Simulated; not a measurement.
# Formation energy of V_Br(2) in Li₆MgBr₈

A Br vacancy (V_Br(2)) in Li₆MgBr₈ (Fm3̄m), in a supercell of 60 atoms. The energies are PBEsol results of an electronic-structure code. The number in brackets tells inequivalent sites apart, in the order of the run's input. Formation energies are given with chemical potentials of the pure elements. For Br this is the Br-rich limit, where the defect costs the most; other conditions shift all charge states alike. The solid line is the lowest formation energy, dotted lines continue each charge state, and the slope is the charge.

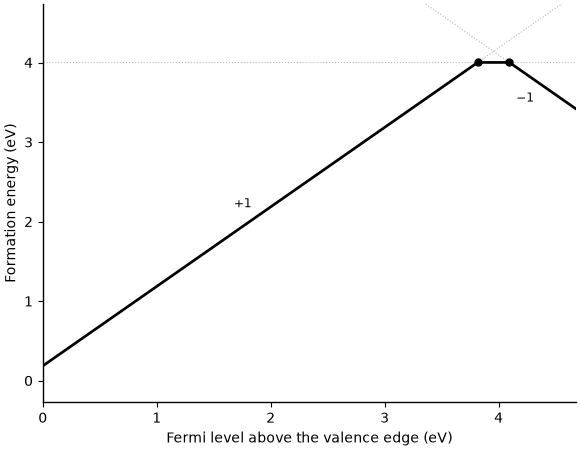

From the valence edge to the conduction edge the lowest charge state goes +1 → 0 → −1. The transition levels are ε(+1/0) = 3.82 eV and ε(0/−1) = 4.09 eV, counted from the valence edge.

Charge states from +1 to −1 were run. Charged states carry corrections for the periodic images and the potential's zero, of up to 0.35 eV. PBEsol gives a gap of 4.68 eV, probably less than the measured one, and it can misplace deep levels by an eV or more. The host's structure is taken as given; whether Li₆MgBr₈ has it at room conditions isn't tested.

Values given without a source come from calculations.

Measured cost of this study's runs, whether or not they are used above, all on 4 threads of Arm Neoverse V2, shared host:

| run | level | formula | atoms | charge | k-mesh | cutoff | runs | wall time |
| --- | --- | --- | --- | --- | --- | --- | --- | --- |
| relaxation of atoms | PBEsol | Li24Mg4Br31 | 59 | -1 | 1×1×1 | 420 eV | 1 | 53 s |
| relaxation of atoms | PBEsol, spin-polarised | Li24Mg4Br31 | 59 | 0 | 1×1×1 | 420 eV | 1 | 82 s |
| relaxation of atoms | PBEsol | Li24Mg4Br31 | 59 | +1 | 1×1×1 | 420 eV | 1 | 40 s |
| relaxation of atoms | PBEsol | Li6MgBr8 | 60 | 0 | 1×1×1 | 420 eV | 1 | 12 s |
| SCF and bands | PBEsol | Li6MgBr8 | 15 | 0 | 5×5×5 | 420 eV | 2 | 14 to 15 s each |
| SCF, from a saved state | PBEsol | Li24Mg4Br31 | 59 | -1 | 2×2×2 | 420 eV | 1 | 75 s |
| SCF, from a saved state | PBEsol, spin-polarised | Li24Mg4Br31 | 59 | 0 | 2×2×2 | 420 eV | 2 | 2.3 to 2.5 min each |
| SCF and fields at the nuclei, from a saved state | PBEsol, spin-polarised | Li24Mg4Br31 | 59 | 0 | 2×2×2 | 420 eV | 1 | 2.9 min |
| SCF, from a saved state | PBEsol | Li24Mg4Br31 | 59 | +1 | 2×2×2 | 420 eV | 1 | 76 s |
| SCF | PBEsol | Li6MgBr8 | 60 | 0 | 2×2×2 | 420 eV | 1 | 11 s |
| place-levels (post-processing) | PBEsol | Li24Mg4Br31 | 59 | 0 | – | – | 1 | 0.29 s |

Each time is that of one step. Some steps read the files of earlier runs, which need not all be listed here.
